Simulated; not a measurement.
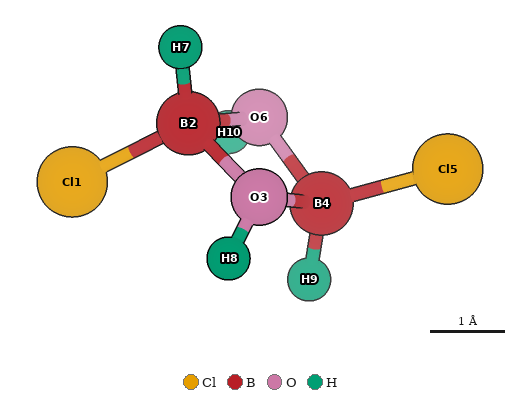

The structure as given in the input (ball-and-stick view, seen at an oblique angle; atoms are numbered from 1 in the order of the input). Bond lengths as drawn: B–Cl 1.79 to 1.82 Å, B–H 1.19 to 1.20 Å, B–O 1.54 to 1.55 Å and H–O 0.96 Å.

**B$_{2}$H$_{4}$Cl$_{2}$O$_{2}$: molecular dynamics**

System: B$_{2}$H$_{4}$Cl$_{2}$O$_{2}$, SMILES Cl[BH-]1[OH+][BH-](Cl)[OH+]1.
Method: RKS r2SCAN-d3bjatm/def2-SVP.

The geometry comes from this level: PBE0-D4/def2-TZVP. Figures and captions count atoms from 1; the log counts them from 0 in places.

## The input
```yaml
crystal:
  periodic: [false, false, false]
  atoms:
    - {symbol: Cl, position_ang: [-1.705034, -1.384088, 0.964686]}
    - {symbol: B, position_ang: [-0.713512, 0.131549, 0.834799]}
    - {symbol: O, position_ang: [0.791279, -0.186176, 0.767097]}
    - {symbol: B, position_ang: [0.798175, 0.115357, -0.751790]}
    - {symbol: Cl, position_ang: [1.950936, 1.413880, -1.179434]}
    - {symbol: O, position_ang: [-0.652615, 0.639801, -0.617057]}
    - {symbol: H, position_ang: [-0.984807, 0.979429, 1.623767]}
    - {symbol: H, position_ang: [1.009773, -1.097968, 0.987677]}
    - {symbol: H, position_ang: [0.870160, -0.875548, -1.418179]}
    - {symbol: H, position_ang: [-1.281354, 0.212664, -1.208665]}
basis:
  gaussian: {orbitals: def2-SVP}
hamiltonian: {xc: {name: r2SCAN}, dispersion: d3bjatm}
md: {timestep: 0.5 fs, n_steps: 20, ensemble: nve, temperature: 1000, initial_velocities: maxwell_boltzmann, seed: 564}
```

Machine: 4 threads of Arm Neoverse V2, 23 GiB of memory available, shared host.

Command:
```bash
dft run in.yaml --threads 4 --pin off --events-out ev --progress --plain --max-ram 10444MiB
```

## What the program printed
```
Functional definition: r2SCAN
  name "r2SCAN"
  cite "Furness, Kaplan, Ning, Perdew & Sun, J. Phys. Chem. Lett. 11, 8208 (2020) doi:10.1021/acs.jpclett.0c02405"
  cite "Furness, Kaplan, Ning, Perdew & Sun, J. Phys. Chem. Lett. 11, 9248 (2020) doi:10.1021/acs.jpclett.0c03077"
  parent r2scan
  parameter k0 = 0.174
  parameter k1 = 0.065
  parameter a1 = 4.9479
  exchange = r2scan_x(k0 = k0, k1 = k1, a1 = a1)
  correlation = r2scan_c
1216 factors; their error is unknown
mean field evaluation 1: about -30541.0183 eV, gradient 5.1e1 eV
mean field evaluation 2: about -30533.7919 eV, gradient 8.1e1 eV
mean field evaluation 4: about -30545.6800 eV, gradient 1.4e0 eV
mean field evaluation 8: about -30545.6369 eV, gradient 1.0e-1 eV
mean field evaluation 16: about -30545.6369 eV, gradient 8.9e-6 eV
mean field -30545.63692024 eV, -1122.5314522424 hartree, gradient 9.8e-6 eV, S^2 0.000000; 0 other end points of the search recorded, 0 dependent functions left out
the calculation of the forces begins
reference -30545.63692885 eV, -1122.5314525591 hartree; 32, 32 occupied and 80, 80 virtual orbitals, 1216 factors
md step     0: t =     0.00 fs  T =  1000.0 K  F+E_penalty+E_count = -30545.70848974 eV  E_kin = 1.034080 eV  conserved = -30544.67440975 eV  (27 SCF iters)
these checks for a lower state are left out or cut short: starts, cluster_reference, orbital_swaps, neighbouring_geometries, increment
1216 factors; their error is unknown
mean field -30545.62023651 eV, -1122.5308391266 hartree, gradient 1.2e-5 eV, S^2 0.000000; 0 other end points of the search recorded, 0 dependent functions left out
[... from here on the field's lines of each further geometry are left out, up to the last ...]
md step     1: t =     0.50 fs  T =   984.0 K  F+E_penalty+E_count = -30545.69180635 eV  E_kin = 1.017507 eV  conserved = -30544.67429910 eV  (29 SCF iters)
md step     2: t =     1.00 fs  T =   935.2 K  F+E_penalty+E_count = -30545.64077934 eV  E_kin = 0.967089 eV  conserved = -30544.67369079 eV  (29 SCF iters)
md step     3: t =     1.50 fs  T =   863.2 K  F+E_penalty+E_count = -30545.56538847 eV  E_kin = 0.892659 eV  conserved = -30544.67272943 eV  (29 SCF iters)
md step     4: t =     2.00 fs  T =   782.6 K  F+E_penalty+E_count = -30545.48098476 eV  E_kin = 0.809272 eV  conserved = -30544.67171284 eV  (29 SCF iters)
md step     5: t =     2.50 fs  T =   708.5 K  F+E_penalty+E_count = -30545.40362217 eV  E_kin = 0.732630 eV  conserved = -30544.67099178 eV  (29 SCF iters)
md step     6: t =     3.00 fs  T =   651.7 K  F+E_penalty+E_count = -30545.34470537 eV  E_kin = 0.673917 eV  conserved = -30544.67078846 eV  (29 SCF iters)
md step     7: t =     3.50 fs  T =   615.6 K  F+E_penalty+E_count = -30545.30760705 eV  E_kin = 0.636532 eV  conserved = -30544.67107481 eV  (29 SCF iters)
md step     8: t =     4.00 fs  T =   596.1 K  F+E_penalty+E_count = -30545.28798587 eV  E_kin = 0.616363 eV  conserved = -30544.67162238 eV  (30 SCF iters)
md step     9: t =     4.50 fs  T =   585.0 K  F+E_penalty+E_count = -30545.27713851 eV  E_kin = 0.604971 eV  conserved = -30544.67216730 eV  (31 SCF iters)
md step    10: t =     5.00 fs  T =   573.9 K  F+E_penalty+E_count = -30545.26604355 eV  E_kin = 0.593504 eV  conserved = -30544.67253987 eV  (29 SCF iters)
md step    11: t =     5.50 fs  T =   556.5 K  F+E_penalty+E_count = -30545.24812721 eV  E_kin = 0.575435 eV  conserved = -30544.67269236 eV  (30 SCF iters)
md step    12: t =     6.00 fs  T =   529.5 K  F+E_penalty+E_count = -30545.22023967 eV  E_kin = 0.547581 eV  conserved = -30544.67265852 eV  (30 SCF iters)
md step    13: t =     6.50 fs  T =   493.1 K  F+E_penalty+E_count = -30545.18235538 eV  E_kin = 0.509854 eV  conserved = -30544.67250117 eV  (29 SCF iters)
md step    14: t =     7.00 fs  T =   449.1 K  F+E_penalty+E_count = -30545.13669039 eV  E_kin = 0.464400 eV  conserved = -30544.67229002 eV  (31 SCF iters)
md step    15: t =     7.50 fs  T =   400.9 K  F+E_penalty+E_count = -30545.08664504 eV  E_kin = 0.414564 eV  conserved = -30544.67208108 eV  (30 SCF iters)
md step    16: t =     8.00 fs  T =   352.0 K  F+E_penalty+E_count = -30545.03592216 eV  E_kin = 0.364038 eV  conserved = -30544.67188375 eV  (30 SCF iters)
md step    17: t =     8.50 fs  T =   306.2 K  F+E_penalty+E_count = -30544.98830336 eV  E_kin = 0.316657 eV  conserved = -30544.67164685 eV  (31 SCF iters)
md step    18: t =     9.00 fs  T =   267.8 K  F+E_penalty+E_count = -30544.94826188 eV  E_kin = 0.276955 eV  conserved = -30544.67130654 eV  (28 SCF iters)
md step    19: t =     9.50 fs  T =   242.6 K  F+E_penalty+E_count = -30544.92170979 eV  E_kin = 0.250826 eV  conserved = -30544.67088380 eV  (31 SCF iters)
the calculation of the forces begins
reference -30544.84408936 eV, -1122.5023162451 hartree; 32, 32 occupied and 80, 80 virtual orbitals, 1216 factors
1216 factors; their error is unknown
mean field evaluation 192: about -30544.8441 eV, gradient 2.5e-4 eV
mean field -30544.84408064 eV, -1122.5023159245 hartree, gradient 9.2e-6 eV, S^2 0.000000; 1 other end points of the search recorded, 0 dependent functions left out
the calculation of the forces begins
reference -30544.84408936 eV, -1122.5023162451 hartree; 32, 32 occupied and 80, 80 virtual orbitals, 1216 factors
md step    20: t =    10.00 fs  T =   236.9 K  F+E_penalty+E_count = -30544.91549437 eV  E_kin = 0.244948 eV  conserved = -30544.67054633 eV  (28 SCF iters)
```

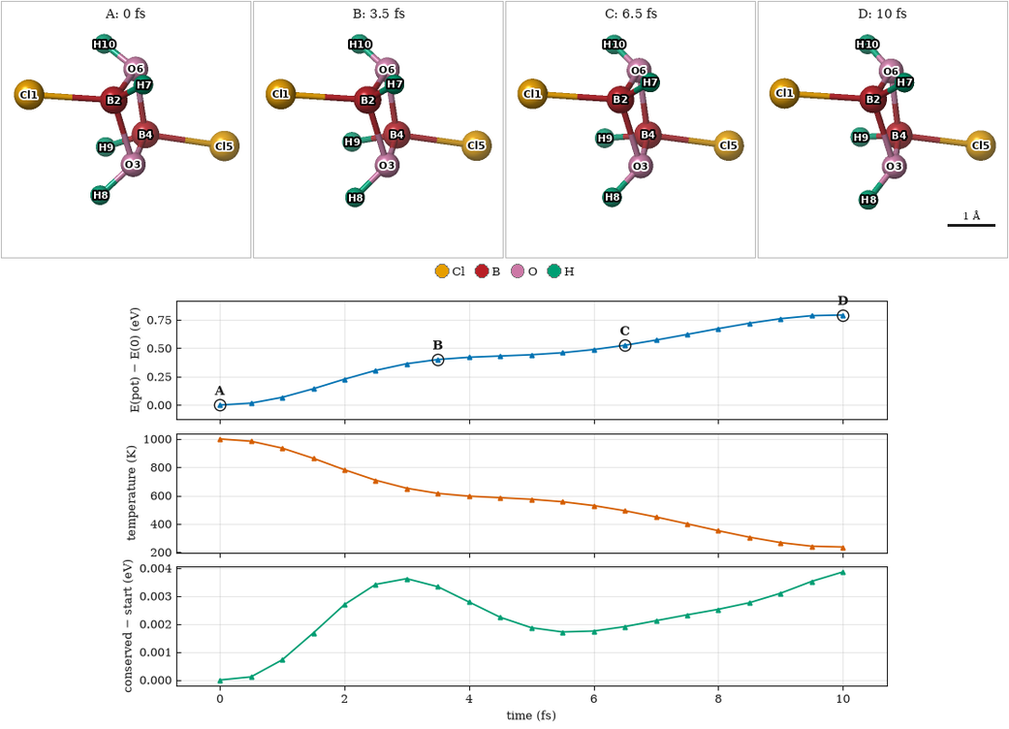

Frames of the molecular dynamics (ball-and-stick, seen at a tilt) above the curves, on which the letters mark them. The trajectory kept here has 21 frames over 10 fs. The temperature starts at 1000 K, ranges from 237 to 1000 K and averages 401 K over the second half. The potential energy ends 0.793 eV above its first value. The conserved quantity stays within 0.0039 eV. After an unweighted best fit of the last frame on the first, the root-mean-square displacement is 0.16 Å, and H8 has moved furthest (0.29 Å).

```
Total energy: -30544.91550309 eV, -1122.5049406513 hartree
Atom 0 at    -1.733074    -1.399474     0.936288 Å, force     0.745937     0.909171     0.344568 eV/Å
Atom 1 at    -0.718940     0.199271     0.886236 Å, force    -0.631394    -0.141171     0.172319 eV/Å
Atom 2 at     0.892243    -0.134689     0.714896 Å, force    -1.765328    -0.004248     2.556564 eV/Å
Atom 3 at     0.771392     0.046067    -0.723394 Å, force     0.912515     2.581381    -0.078100 eV/Å
Atom 4 at     1.937502     1.409724    -1.175616 Å, force    -0.123247    -0.421114    -0.294754 eV/Å
Atom 5 at    -0.638104     0.600793    -0.582619 Å, force     0.144304     1.248283     0.380980 eV/Å
Atom 6 at    -1.021552     1.106076     1.759384 Å, force     0.594399    -1.335758    -1.264397 eV/Å
Atom 7 at     1.125514    -0.886120     1.276248 Å, force     0.357689    -0.321376    -0.561634 eV/Å
Atom 8 at     0.650234    -0.811111    -1.430853 Å, force     0.523734    -2.278323    -1.524526 eV/Å
Atom 9 at    -1.169227     0.315754    -1.329927 Å, force    -0.758609    -0.236845     0.268979 eV/Å
Dipole moment:    -0.180554    -0.327051     0.084657 e Å
```

## Trajectory as extended XYZ (Å, eV, eV/Å), 10 of the 21 frames kept, from step=0 to step=20
```
10
Properties=species:S:1:pos:R:3:forces:R:3 step=0 time_fs=0.0 energy=-30545.70849 temperature=1000.0
Cl   -1.7050   -1.3841    0.9647   -0.0512  -0.1509  -0.0366
B    -0.7135    0.1315    0.8348   -0.0604  -0.0172   0.0529
O     0.7913   -0.1862    0.7671    0.0609   0.1876   0.0577
B     0.7982    0.1154   -0.7518    0.0706   0.0876  -0.0213
Cl    1.9509    1.4139   -1.1794    0.1185   0.1504  -0.0339
O    -0.6526    0.6398   -0.6171    0.0530   0.1921   0.0500
H    -0.9848    0.9794    1.6238   -0.0557   0.2255   0.1927
H     1.0098   -1.0980    0.9877    0.0629  -0.2832   0.0641
H     0.8702   -0.8755   -1.4182   -0.0065  -0.2546  -0.1452
H    -1.2814    0.2127   -1.2087   -0.1921  -0.1373  -0.1803
10
Properties=species:S:1:pos:R:3:forces:R:3 step=2 time_fs=1.0 energy=-30545.64078 temperature=935.2
Cl   -1.7083   -1.3861    0.9617    0.0946   0.0220   0.0213
B    -0.7135    0.1441    0.8448    0.1275  -1.1889  -1.0058
O     0.8033   -0.1799    0.7570   -0.1116  -0.2946   0.6400
B     0.7941    0.1119   -0.7408    0.1861  -0.7135  -0.9261
Cl    1.9496    1.4136   -1.1790    0.0870   0.0672  -0.0368
O    -0.6509    0.6342   -0.6134    0.0334   0.3637   0.0440
H    -0.9836    0.9571    1.6047   -0.3002   1.1120   1.0304
H     1.0149   -1.0877    1.0396    0.0115   0.2120  -0.2249
H     0.8320   -0.9058   -1.4553    0.0735   0.5576   0.4713
H    -1.2613    0.2259   -1.2384   -0.2019  -0.1374  -0.0134
10
Properties=species:S:1:pos:R:3:forces:R:3 step=4 time_fs=2.0 energy=-30545.48098 temperature=782.6
Cl   -1.7115   -1.3881    0.9586    0.2279   0.1820   0.0802
B    -0.7135    0.1557    0.8540    0.2724  -2.1291  -1.8695
O     0.8153   -0.1738    0.7474   -0.2777  -0.7660   1.3186
B     0.7902    0.1079   -0.7307    0.2551  -1.2064  -1.6890
Cl    1.9483    1.4134   -1.1785    0.0531  -0.0144  -0.0443
O    -0.6492    0.6287   -0.6097   -0.0936   0.4493  -0.0913
H    -0.9853    0.9453    1.5953   -0.4891   1.7848   1.6727
H     1.0202   -1.0754    1.0893   -0.0317   0.6779  -0.5604
H     0.7945   -0.9310   -1.4880    0.1938   1.0848   0.9169
H    -1.2432    0.2378   -1.2681   -0.1101  -0.0630   0.2660
10
Properties=species:S:1:pos:R:3:forces:R:3 step=7 time_fs=3.5 energy=-30545.30761 temperature=615.6
Cl   -1.7163   -1.3909    0.9542    0.3998   0.3875   0.1603
B    -0.7129    0.1694    0.8646    0.1105  -2.2872  -2.0100
O     0.8329   -0.1656    0.7345   -0.6016  -0.9951   2.2012
B     0.7848    0.0998   -0.7185    0.3276  -1.4231  -2.5075
Cl    1.9463    1.4130   -1.1778    0.0006  -0.1303  -0.0643
O    -0.6467    0.6211   -0.6044   -0.2748   0.5519  -0.3208
H    -0.9963    0.9594    1.6110   -0.3784   1.6060   1.5176
H     1.0275   -1.0443    1.1531    0.0194   0.8585  -0.8988
H     0.7422   -0.9486   -1.5199    0.3948   1.3878   1.2479
H    -1.2176    0.2548   -1.3071    0.0021   0.0439   0.6745
10
Properties=species:S:1:pos:R:3:forces:R:3 step=9 time_fs=4.5 energy=-30545.27714 temperature=585.0
Cl   -1.7193   -1.3927    0.9512    0.4960   0.5036   0.2046
B    -0.7124    0.1760    0.8694   -0.2286  -1.6593  -1.4142
O     0.8442   -0.1608    0.7275   -0.8814  -0.7350   2.5189
B     0.7815    0.0928   -0.7130    0.3763  -1.3000  -2.8181
Cl    1.9450    1.4127   -1.1774   -0.0326  -0.2002  -0.0840
O    -0.6453    0.6165   -0.6010   -0.2816   0.6704  -0.3364
H    -1.0084    0.9883    1.6400   -0.0641   0.7996   0.7576
H     1.0326   -1.0136    1.1854    0.1447   0.5475  -0.8876
H     0.7118   -0.9442   -1.5267    0.5203   1.3302   1.2695
H    -1.2007    0.2665   -1.3256   -0.0490   0.0431   0.7897
10
Properties=species:S:1:pos:R:3:forces:R:3 step=11 time_fs=5.5 energy=-30545.24813 temperature=556.5
Cl   -1.7222   -1.3944    0.9483    0.5782   0.6075   0.2417
B    -0.7121    0.1811    0.8729   -0.5745  -0.9202  -0.7117
O     0.8550   -0.1565    0.7220   -1.2011  -0.1999   2.5513
B     0.7786    0.0847   -0.7101    0.4338  -0.9862  -2.8983
Cl    1.9437    1.4124   -1.1770   -0.0622  -0.2623  -0.1095
O    -0.6440    0.6122   -0.5978   -0.1757   0.8412  -0.1825
H    -1.0211    1.0249    1.6761    0.2719  -0.0896  -0.0867
H     1.0392   -0.9778    1.2093    0.3251  -0.0409  -0.6566
H     0.6863   -0.9271   -1.5215    0.6259   1.0767   1.1281
H    -1.1844    0.2786   -1.3366   -0.2214  -0.0263   0.7243
10
Properties=species:S:1:pos:R:3:forces:R:3 step=13 time_fs=6.5 energy=-30545.18236 temperature=493.1
Cl   -1.7249   -1.3959    0.9455    0.6453   0.6996   0.2728
B    -0.7123    0.1854    0.8759   -0.8109  -0.3536  -0.1689
O     0.8650   -0.1522    0.7180   -1.5224   0.4232   2.3645
B     0.7760    0.0757   -0.7097    0.5088  -0.4565  -2.6905
Cl    1.9424    1.4119   -1.1766   -0.0867  -0.3155  -0.1415
O    -0.6428    0.6084   -0.5948    0.0072   1.0402   0.1065
H    -1.0312    1.0607    1.7116    0.5221  -0.7854  -0.7501
H     1.0488   -0.9424    1.2270    0.5162  -0.7089  -0.2931
H     0.6668   -0.8999   -1.5055    0.6962   0.5970   0.7900
H    -1.1702    0.2904   -1.3408   -0.4757  -0.1400   0.5103
10
Properties=species:S:1:pos:R:3:forces:R:3 step=16 time_fs=8.0 energy=-30545.03592 temperature=352.0
Cl   -1.7287   -1.3978    0.9414    0.7136   0.8107   0.3098
B    -0.7140    0.1913    0.8800   -0.9030   0.0449   0.2379
O     0.8783   -0.1454    0.7147   -1.8465   0.8516   2.1433
B     0.7731    0.0617   -0.7134    0.6759   0.8021  -1.7603
Cl    1.9403    1.4111   -1.1761   -0.1120  -0.3777  -0.2014
O    -0.6410    0.6040   -0.5900    0.2529   1.2801   0.5244
H    -1.0368    1.0992    1.7503    0.6898  -1.3479  -1.2861
H     1.0728   -0.9032    1.2490    0.6557  -1.1758   0.0191
H     0.6501   -0.8507   -1.4693    0.6930  -0.5998  -0.1466
H    -1.1583    0.3053   -1.3387   -0.8192  -0.2882   0.1600
10
Properties=species:S:1:pos:R:3:forces:R:3 step=18 time_fs=9.0 energy=-30544.94826 temperature=267.8
Cl   -1.7310   -1.3987    0.9388    0.7371   0.8659   0.3291
B    -0.7161    0.1953    0.8830   -0.8137   0.0474   0.2842
O     0.8859   -0.1402    0.7141   -1.8703   0.5547   2.2855
B     0.7719    0.0531   -0.7180    0.8128   1.8189  -0.8533
Cl    1.9389    1.4105   -1.1758   -0.1211  -0.4061  -0.2473
O    -0.6396    0.6020   -0.5865    0.2727   1.3216   0.5745
H    -1.0324    1.1095    1.7613    0.6826  -1.4434  -1.3739
H     1.0965   -0.8905    1.2635    0.5654  -0.8849  -0.1698
H     0.6472   -0.8235   -1.4457    0.6139  -1.5718  -0.9404
H    -1.1596    0.3119   -1.3349   -0.8795  -0.3022   0.1115
10
Properties=species:S:1:pos:R:3:forces:R:3 step=20 time_fs=10.0 energy=-30544.91549 temperature=236.9
Cl   -1.7331   -1.3995    0.9363    0.7459   0.9092   0.3446
B    -0.7189    0.1993    0.8862   -0.6314  -0.1412   0.1723
O     0.8922   -0.1347    0.7149   -1.7653  -0.0042   2.5566
B     0.7714    0.0461   -0.7234    0.9125   2.5814  -0.0781
Cl    1.9375    1.4097   -1.1756   -0.1232  -0.4211  -0.2948
O    -0.6381    0.6008   -0.5826    0.1443   1.2483   0.3810
H    -1.0216    1.1061    1.7594    0.5944  -1.3358  -1.2644
H     1.1255   -0.8861    1.2762    0.3577  -0.3214  -0.5616
H     0.6502   -0.8111   -1.4309    0.5237  -2.2783  -1.5245
H    -1.1692    0.3158   -1.3299   -0.7586  -0.2368   0.2690
```

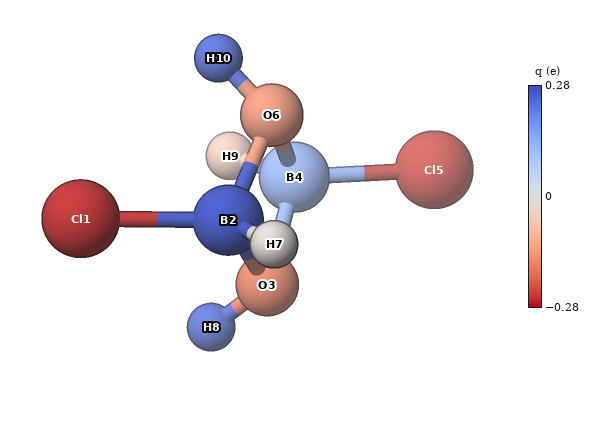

Mulliken charges, as the colour of each atom (ball-and-stick view, seen at a tilt; atoms are numbered from 1 in the order of the input). By element: Cl −0.25 to −0.24, B +0.13 to +0.26, O −0.17 to −0.14 and H −0.06 to +0.24 e.

## Summary

| quantity | value |
| --- | --- |
| outcome | finished |
| mean temperature over the second half | 401 K |
| trajectory | 20 steps, 10 fs |
| ensemble | nve |
| temperature in the input | 1000 K |
| time step | 0.5 fs |
| potential energy (last step) | −30544.9155 eV |
| mean-field energy (last step) | −30544.8441 eV |
| dispersion energy (last step) | −0.0714 eV |
| SCF solution under orbital rotations (last step) | stable |
| largest force (length of the vector) (last step) | 3.107 eV/Å |
| dipole moment (last step) | 1.84 D |
| wall time | 44 s (CPU time 2.8 min) |
| peak memory | 0.51 GiB |

## Notes

So short a trajectory is not equilibrated.
